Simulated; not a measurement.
Run report: Zn₃CdSe₄, single-point calculation

Zn₃CdSe₄ (P-4m2, 8 atoms in the cell), computed with DFT PBE, scalar-relativistic, plane waves, PAW, no spin polarisation.

The structure was made by a generator, so it may or may not be a known phase.

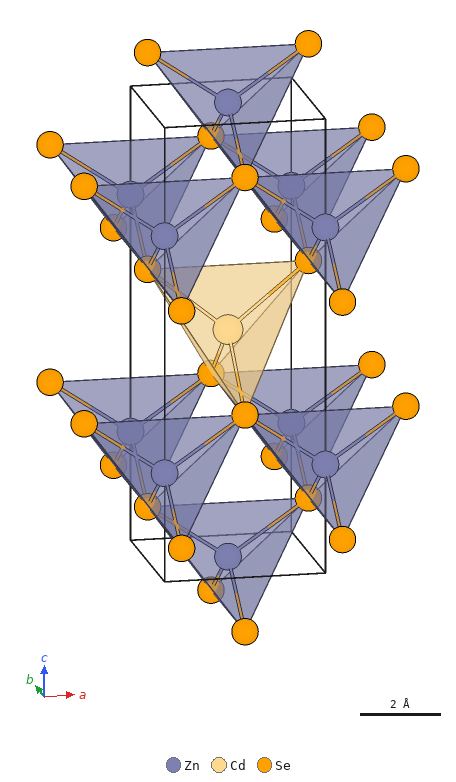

*The structure (polyhedral view of the cell of the calculation, seen slightly off an axis; polyhedra are completed across the faces of the cell).*

The input:
```yaml
crystal:
  lattice:
    - [4.1199486867, 0.0, 0.0]
    - [0.0, 4.1199486867, 0.0]
    - [0.0, 0.0, 11.7788927496]
  atoms:
    - { symbol: Zn, position: [0.0, 0.0, 0.7609588719] }
    - { symbol: Zn, position: [0.5, 0.5, 0.0] }
    - { symbol: Zn, position: [0.0, 0.0, 0.2390411281] }
    - { symbol: Cd, position: [0.5, 0.5, 0.5] }
    - { symbol: Se, position: [0.5, 0.0, 0.88052227] }
    - { symbol: Se, position: [0.0, 0.5, 0.11947773] }
    - { symbol: Se, position: [0.5, 0.0, 0.35766354] }
    - { symbol: Se, position: [0.0, 0.5, 0.64233646] }
basis:
  ecutwfc: 420
kpoints:
  mp_grid: { grid: [8, 8, 4] }
hamiltonian:
  xc: pbe
scf:
  occupations: { method: gaussian, width: 0.02 }
output:
  forces: false
  stress: false
  eigenvalues: true
  eigenstates:
    kpoints:
      - [0.0, 0.0, 0.0]
      - [0.013114204, 0.0, 0.0]
      - [-0.013114204, 0.0, 0.0]
      - [0.0, 0.013114204, 0.0]
      - [0.0, -0.013114204, 0.0]
      - [0.0, 0.0, 0.03749338]
      - [0.0, 0.0, -0.03749338]
      - [0.009273143, 0.009273143, 0.0]
      - [-0.009273143, -0.009273143, 0.0]
      - [0.009273143, 0.0, 0.026511823]
      - [-0.009273143, 0.0, -0.026511823]
      - [0.0, 0.009273143, 0.026511823]
      - [0.0, -0.009273143, -0.026511823]
      - [0.007571489, 0.007571489, 0.021646813]
      - [-0.007571489, -0.007571489, -0.021646813]
      - [0.0, 0.0, 0.0]
      - [0.013114204, 0.0, 0.0]
      - [-0.013114204, 0.0, 0.0]
      - [0.0, 0.013114204, 0.0]
      - [0.0, -0.013114204, 0.0]
      - [0.0, 0.0, 0.03749338]
      - [0.0, 0.0, -0.03749338]
      - [0.009273143, 0.009273143, 0.0]
      - [-0.009273143, -0.009273143, 0.0]
      - [0.009273143, 0.0, 0.026511823]
      - [-0.009273143, 0.0, -0.026511823]
      - [0.0, 0.009273143, 0.026511823]
      - [0.0, -0.009273143, -0.026511823]
      - [0.007571489, 0.007571489, 0.021646813]
      - [-0.007571489, -0.007571489, -0.021646813]
    e_range: [-2.388544, 2.388544]
checkpoint:
  read: start.run
  write: ck
  compress: false
  write_wavefunctions: false
  write_every: 100000
```

Machine: 1 thread of Arm Neoverse V2, 256 GiB of memory available, shared host.

Launched with:
```bash
dft run input.yaml --threads 1 --pin off --max-ram 2560MiB --backend cpu --events-out ev --progress --plain --runs-dir out
```

What the program printed:
```
Warning: checkpoint.read: basis.xc_grid differs: saved 2, current 1 (points along each axis for each point of the dense box; where the key is left out runs that use forces, runs that use the stress, dielectric runs by a finite field, finite-displacement phonons, runs of phonons.displacement_patterns under a GGA or a meta-GGA, phonons by method: dfpt, dielectric runs by the response, runs on support functions, runs on PAW files under a meta-GGA or a hybrid on one, runs at kind: all_electron or under a hybrid on a GGA, runs under a text's formulas of a gradient, and runs on PAW files that evaluate rPW86 or Becke's exchange or LYP's correlation can take a finer level, which can go by the root key accuracy; a number is taken as typed: the saved number, typed, holds this deck to the state's level, where the deck is accepted there); the SCF iterates at this deck's level from the saved density; a trajectory continued from that state goes on on another energy surface; basis.xc_grid: 2, typed and accepted, keeps it on the saved one
Engine: dft, aarch64-unknown-linux-gnu
Pseudopotentials: kind: paw
Pseudopotential: Zn, paw, valence charge 12, recommended cutoff 420 eV (normal), Zn.paw
Pseudopotential: Cd, paw, valence charge 20, recommended cutoff 420 eV (normal), Cd.paw
Pseudopotential: Se, paw, valence charge 16, recommended cutoff 420 eV (normal), Se.paw
Functional definition: PBE
  parameter kappa = 0.804
  parameter beta = 0.06672455060314922
  exchange = pbe_x(kappa = kappa, mu = beta*pi^2/3)
  correlation = pbe_c(beta = beta)
Crystal: 8 atoms, lattice volume = 199.935 Å³
Basis set: ecut = 420 eV, 3895 PW (Γ)
Bands: 72, of which v1, the nominal top of the filled ones, is band 60 counted from 1 (59 counted from 0)
Symmetry: 8 space group operations
Space group: P-4m2 (ITA 115), of the structure as read, at distance tolerance 5.8e-5 Å
k-points: 45 of 256 (time reversal used)
Non-local potential: Zn, projectors of the file, l = 0: 2, l = 1: 2, l = 2: 3, l = 3: 1
Non-local potential: Cd, projectors of the file, l = 0: 3, l = 1: 2, l = 2: 2, l = 3: 1
Non-local potential: Se, projectors of the file, l = 0: 2, l = 1: 2, l = 2: 3, l = 3: 1
PAW form: soft (Blöchl's): semilocal exchange-correlation on the pseudo side does not see the compensation charge
PAW one-centre angular grid: Zn, 590 points (default); XC on 64 Gauss nodes
PAW one-centre angular grid: Cd, 590 points (default); XC on 64 Gauss nodes
PAW one-centre angular grid: Se, 590 points (default); XC on 64 Gauss nodes
Initial density: read from a saved state, or passed on in memory by an earlier SCF of this step, an earlier step, the calling program or the single point that the run made first
Initial wavefunctions: pseudopotential atomic-orbital guess
Functional: x = pbe(κ = 0.804, μ = 0.2195149727645171), c = pbe(β = 0.06672455060314922)
iter 1 solved again at ethr=6.66e-8 eV; its pass at ethr=3.10e-3 eV (dr2=7.99e-5 eV) is discarded
SCF iter   1: F=—  HF=-40093.329377 eV  |F-HF|=—  |Δ(HF+E_count)|=         —  Δρ=6.90e-6  dr2=6.24e-8  ethr=6.66e-8  ⟨swp⟩=3.0  Hψ=20859  notcnv=0
preconditioner: auto → Resta (q_TF=auto, 2.506 Å⁻¹)  ε∞=5.1  [insulator: Δε(μ)=0.889 eV  Ē_g=11.028 eV  σ=0.020 eV  W_gap=1.00  n_scr=56 (ndim 8)  ℏωp=22.3 eV  f_vac=0.149  D(μ)=0.00/eV (n_scr^D=0)  ε∞_Penn≈5.1]
SCF iter   2: F=-40093.329377 eV  HF=-40093.329377 eV  |F-HF|=6.21e-8  |Δ(HF+E_count)|=   5.50e-8  Δρ=4.11e-6  dr2=2.71e-8  ethr=5.20e-11  ⟨swp⟩=4.8  Hψ=9763  notcnv=0
SCF 1 converged in 2 iterations: F = -40093.329377 eV  dr2 = 2.71e-8
  greatest PAW one-centre occupation: 1.000 electrons in one spin orbital (limit 2), on the Cd atom at site 3 (counted from 0), in its partial waves of l = 0
NSCF: frozen V_eff on 30 k-points
SCF converged after 2 iterations
Free energy (F): -40093.329377 eV
Harris-Foulkes:  -40093.329377 eV  (|F-HF|=6.21e-8)
Internal energy: -40093.329377 eV  (E = F + TS)
E sigma→0 (E₀):  -40093.329377 eV
Fermi energy:    6.961945 eV
--- Per-component energies (eV) ---
  E_band       = -2082.698574
  E_kinetic    = 1370.676556
  E_local      = -19818.619111  (includes V_loc(G=0)·N_el)
  E_nonlocal   = -505.756453
  E_hartree    = 9248.993142
  E_xc         = -1003.468061
  E_vxc        = -768.001141  (∫ρ·V_xc dr)
  E_paw        = -17214.565231  (= ΣΔE_a)
  E_vpaw       = -858.985400  (= ΣTr[D̂ρ^β])
  E_aug_tail   = -0.003342  (compensation charges beyond the density's cutoff)
  E_ewald      = -12170.586876
  E_smearing   = -0.000000  (= −TS)
  E_closure    = -0.000000  (closes the sum)
  Σ components = -40093.329377   (vs F -40093.329377, Δ=0.00e0)
--- Band table (eV; the first three rows and the last of 45) ---
  k-point 0: bands = ["-95.1455", "-56.2243", "-56.2243", "-56.1943", "-40.2690", "-40.2689", "-40.2651", "-40.2650", "-40.2636", "-40.2636", "-40.2630", "-40.2630", "-40.2582", "-40.2582", "-40.2104", "-40.2104", "-40.2080", "-40.2080", "-40.1977", "-40.1977", "-40.1900", "-40.1900", "-40.1896", "-40.1896", "-6.3906", "-6.0388", "-5.8753", "-5.5187", "-1.2821", "-1.2821", "-1.2478", "-1.1367", "-1.0338", "0.1256", "0.1386", "0.1394", "0.1394", "0.2052", "0.2052", "0.2564", "0.2980", "0.2980", "0.3651", "0.4379", "0.4451", "0.4591", "0.4797", "0.5392", "2.0519", "3.7113", "3.7229", "4.4889", "4.4889", "5.2575", "5.2575", "5.5386", "5.5386", "6.4242", "6.5175", "6.5175", "7.4061", "9.5860", "9.8788", "10.0760", "10.2859", "10.6402", "10.6603", "12.3697", "12.3697", "12.3718", "14.1503", "14.2307"]
  k-point 1: bands = ["-95.1455", "-56.2243", "-56.2243", "-56.1943", "-40.2690", "-40.2689", "-40.2651", "-40.2650", "-40.2636", "-40.2636", "-40.2630", "-40.2630", "-40.2582", "-40.2582", "-40.2104", "-40.2104", "-40.2080", "-40.2080", "-40.1977", "-40.1977", "-40.1900", "-40.1900", "-40.1896", "-40.1896", "-6.3726", "-6.1140", "-5.7881", "-5.5487", "-1.2821", "-1.2821", "-1.2482", "-1.1366", "-1.0338", "0.1238", "0.1375", "0.1375", "0.1434", "0.2094", "0.2094", "0.2607", "0.2956", "0.2956", "0.3638", "0.4386", "0.4451", "0.4592", "0.4796", "0.5146", "2.1944", "3.0947", "4.4089", "4.5353", "4.5353", "5.0486", "5.0486", "5.7887", "5.7887", "5.9167", "6.4230", "6.4230", "7.9456", "9.4857", "9.7713", "9.8956", "10.2518", "10.4169", "11.1439", "12.1559", "12.5214", "12.5214", "13.5821", "13.5821"]
  k-point 2: bands = ["-95.1455", "-56.2243", "-56.2243", "-56.1943", "-40.2690", "-40.2689", "-40.2651", "-40.2650", "-40.2636", "-40.2636", "-40.2630", "-40.2630", "-40.2582", "-40.2582", "-40.2104", "-40.2104", "-40.2080", "-40.2080", "-40.1977", "-40.1977", "-40.1900", "-40.1900", "-40.1896", "-40.1896", "-6.3479", "-6.1737", "-5.6998", "-5.6021", "-1.2821", "-1.2821", "-1.2486", "-1.1365", "-1.0338", "0.1226", "0.1357", "0.1357", "0.1476", "0.2136", "0.2136", "0.2663", "0.2930", "0.2930", "0.3618", "0.4399", "0.4450", "0.4593", "0.4796", "0.4899", "2.5638", "2.5753", "4.6079", "4.6079", "4.8893", "4.8893", "5.1286", "5.1781", "6.0487", "6.0487", "6.2429", "6.2429", "8.7559", "8.8034", "9.7733", "9.8694", "10.1350", "10.4223", "11.6495", "11.7011", "12.8747", "12.8747", "13.0323", "13.0323"]
  k-point 44: bands = ["-95.1455", "-56.2246", "-56.2246", "-56.1942", "-40.2687", "-40.2687", "-40.2651", "-40.2651", "-40.2637", "-40.2635", "-40.2632", "-40.2629", "-40.2581", "-40.2581", "-40.2104", "-40.2104", "-40.2078", "-40.2078", "-40.1978", "-40.1977", "-40.1900", "-40.1900", "-40.1894", "-40.1894", "-5.5329", "-5.5329", "-5.5251", "-5.5251", "-1.2079", "-1.1063", "-1.0833", "-0.9875", "-0.9875", "0.1975", "0.2330", "0.2466", "0.3196", "0.3276", "0.3276", "0.3442", "0.3855", "0.4196", "0.4630", "0.4636", "0.5193", "0.5193", "0.6481", "0.6481", "1.8951", "1.9363", "1.9380", "2.7581", "4.1506", "4.2561", "4.2561", "4.2626", "4.3055", "4.3530", "4.3855", "4.3855", "10.3363", "10.3363", "10.3742", "10.4518", "10.4518", "10.7053", "10.8287", "10.9223", "14.9185", "14.9185", "15.0462", "15.2911"]
```

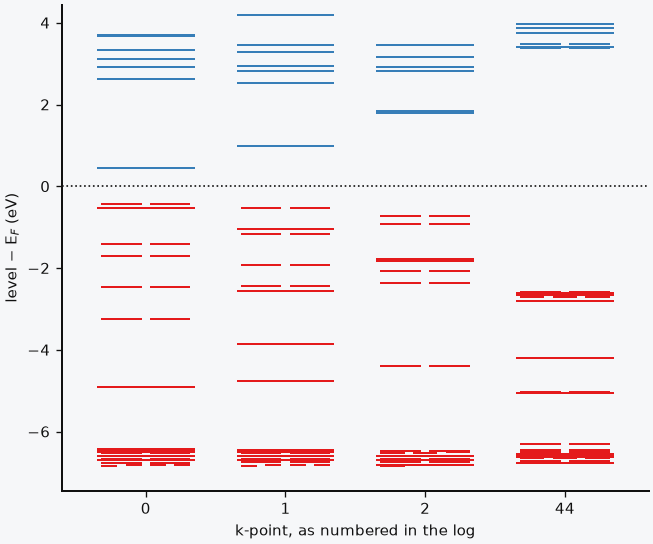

*Kohn–Sham levels near the Fermi level (dotted) at the few k-points that the log prints; levels within 0.02 eV of each other stand side by side.*

Among these points the highest filled and lowest empty levels are 0.89 eV apart, which is the gap on the mesh.

Key numbers:

```tsv
quantity	value
outcome	converged
space group (tolerance 0.01 Å)	P-4m2 (115)
electrons treated	120
free energy	−40093.3294 eV
Fermi energy	6.962 eV
gap on the k-point mesh	0.89 eV
wall time	99 s
peak memory	0.67 GiB
```
